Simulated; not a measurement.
# V_F in KF: formation energy and charge states

An F vacancy (V_F) in KF (Fm3̄m), in a supercell of 54 atoms. The energies are PBEsol results of an electronic-structure code. Formation energies are given with chemical potentials of the pure elements. For F this is the F-rich limit, where the defect costs the most; under K-rich conditions every energy is 5.43 eV lower. Each straight piece belongs to one charge state, whose charge is the slope; dots mark the transition levels.

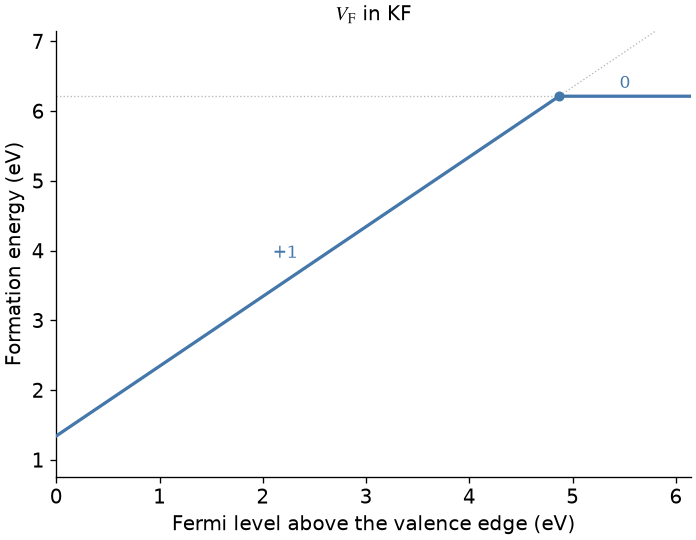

From the valence edge to the conduction edge the lowest charge state goes +1 → 0. The transition level is ε(+1/0) = 4.87 eV, counted from the valence edge.

| charge state | formation energy at the valence edge (eV) | at the conduction edge (eV) |
| --- | --- | --- |
| +1 | 1.34 | 7.49 |
| 0 | 6.21 | 6.21 |

Charge states from +1 to −1 were run. In charge state −1 carriers would sit in a band of the host, so it is left out. The corrections for finite cell size reach 0.27 eV. PBEsol gives a gap of 6.15 eV, probably less than the measured one, and it can misplace deep levels by an eV or more.

Values given without a source come from calculations.

Wall times in the study that this comes from, which may hold more runs than are used here, all on 4 threads of Intel Xeon Platinum 8259CL at 2.50GHz (Skylake/Cascade Lake), shared host:

| run | level | formula | atoms | charge | k-mesh | cutoff | runs | wall time |
| --- | --- | --- | --- | --- | --- | --- | --- | --- |
| relaxation of atoms | PBEsol | K27F26 | 53 | -1 | 1×1×1 | 420 eV | 1 | 64 s |
| relaxation of atoms | PBEsol, spin-polarised | K27F26 | 53 | 0 | 1×1×1 | 420 eV | 1 | 1.9 min |
| relaxation of atoms | PBEsol | K27F26 | 53 | +1 | 1×1×1 | 420 eV | 1 | 57 s |
| SCF | PBEsol | KF | 54 | 0 | 1×1×1 | 420 eV | 1 | 16 s |
| SCF and bands | PBEsol | KF | 2 | 0 | 9×9×9 | 420 eV | 2 | 1.3 to 1.5 s each |
| SCF, from a saved state | PBEsol | K27F26 | 53 | -1 | 2×2×2 | 420 eV | 1 | 97 s |
| SCF, from a saved state | PBEsol, spin-polarised | K27F26 | 53 | 0 | 2×2×2 | 420 eV | 2 | 3.6 min each |
| SCF and fields at the nuclei, from a saved state | PBEsol, spin-polarised | K27F26 | 53 | 0 | 2×2×2 | 420 eV | 1 | 3.2 min |
| SCF, from a saved state | PBEsol | K27F26 | 53 | +1 | 2×2×2 | 420 eV | 1 | 92 s |
| SCF | PBEsol | KF | 54 | 0 | 2×2×2 | 420 eV | 1 | 23 s |
| place-levels (post-processing) | PBEsol | K27F26 | 53 | 0 | – | – | 1 | 0.59 s |

Each time is that of one step. Some steps read the files of earlier runs, which need not all be listed here.
